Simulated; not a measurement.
The system is BaCa2As2 (model structure), space group P-3m1.

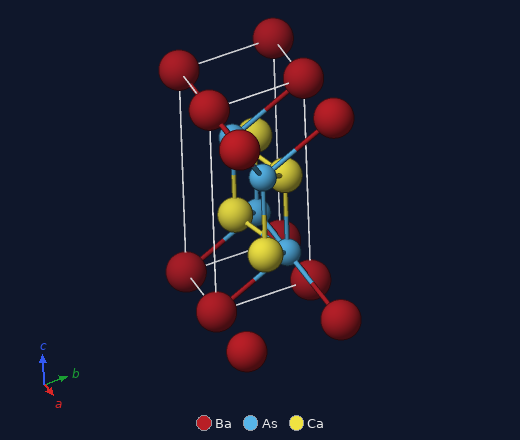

The structure (barium red, arsenic blue, calcium yellow). Bonds to atoms that aren't drawn are left out. 2×1×1 cells are drawn. Some periodic images of atoms are drawn too.

It takes space group P-3m1 (No. 164, trigonal). The conventional cell has a = 4.890 Å, b = 4.890 Å, c = 8.025 Å, α = 90.00°, β = 90.00°, γ = 120.00°. Nearest to Ba lie 6 As at 3.49 Å. Nearest to As lie 4 Ca at 2.95 to 3.07 Å and 3 Ba at 3.49 Å. Ca has 4 As at 2.95 to 3.07 Å nearest. All Mg replaced by Ca and P replaced by As in the P-3m1 structure of BaMg2P2. Farther neighbours are not listed.

```xyz
5
Lattice="4.8898 0.0000 0.0000 -2.4449 4.2347 0.0000 0.0000 0.0000 8.0252" Properties=species:S:1:pos:R:3 pbc="T T T"
Ba    0.0000    0.0000    0.0000
As    0.0000    2.8231    2.0518
As    2.4449    1.4116    5.9734
Ca    0.0000    2.8231    5.1177
Ca    2.4449    1.4116    2.9075
```

Method: DFT, PBE, plane-wave PAW, default files, scalar-relativistic, static field response by perturbation theory with local fields. Run with cutoff 420 eV, 5×5×3 k-mesh, fixed occupations, dielectric , k spacing 0.3 Å⁻¹, paw, geometry relaxed.

Q: Predict the ε∞ with local fields.

With one main axis (trigonal system), two principal values must be equal and the third, along that axis, is free. The principal values of the ε∞ with local fields are 7.22, 7.22 and 7.54.

ε∞ with local fields:

```
7.22 0.00 0.00
0.00 7.22 0.00
0.00 0.00 7.54
```

Cost of the run (dielectric response, PBE, BaCa2As2, 5 atoms, k-mesh 5×5×3, cutoff 420 eV): 48 s of wall time on 4 threads of Intel Xeon Platinum 8488C (Sapphire Rapids), shared host.

[Logs are printed without paths, hosts, clocks, repeated set-up lines and the standing remarks that a program may print on its own settings, such as how far it seeks lower states.]

[Hosts, paths, dates, database ids (printed as entryN), source tags and the programs' standing remarks are cut or masked in the printed files.]
